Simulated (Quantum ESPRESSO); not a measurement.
# Phonon dispersion of Nb

Nb in the cubic space group Im3̄m, a = 3.250 Å. The phonons were computed with LDA in Quantum ESPRESSO from force constants that density-functional perturbation theory gave on 6 × 6 × 6 wavevectors.

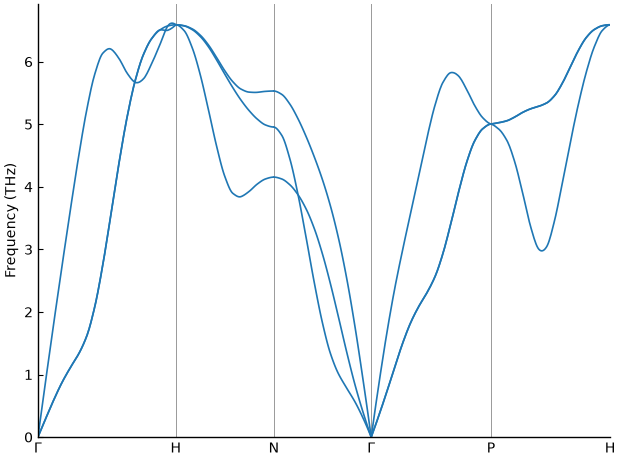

**How many atoms does the primitive cell hold, judging by the number of branches?** One: there are 3 branches, three for each atom.

**Which of the acoustic branches coincide along a line from Γ?** Along Γ–P, for example, the two lowest branches coincide: they are the transverse acoustic pair, which reaches 5.00 THz at P.

**What do the slopes of the acoustic branches at Γ tell?** The slopes of the acoustic branches next to Γ give speeds of sound towards H of 1.7 km/s for the two transverse waves and 5.2 km/s for the longitudinal one.

**What is the highest frequency on the path, in THz and in meV?** 6.59 THz, which is 27.3 meV.

Measured cost of this study's runs, whether or not they are used above (LDA, Nb, 1 atom, k-mesh 12×12×12, cutoff 1115.7 eV), all on 16 MPI ranks of Arm Neoverse V1, shared host:

| program | run | q-mesh | wall time |
| --- | --- | --- | --- |
| Quantum ESPRESSO's pw.x | SCF | – | 1.9 s |
| Quantum ESPRESSO's ph.x | phonons by linear response | 6×6×6 | 13 min |
| Quantum ESPRESSO's epw.x | Wannier functions and couplings on the coarse meshes | 6×6×6 | 27 min |

Each time is that of one step. Some steps read the files of earlier runs, which need not all be listed here.

[This study's Quantum ESPRESSO runs used version 7.5.]
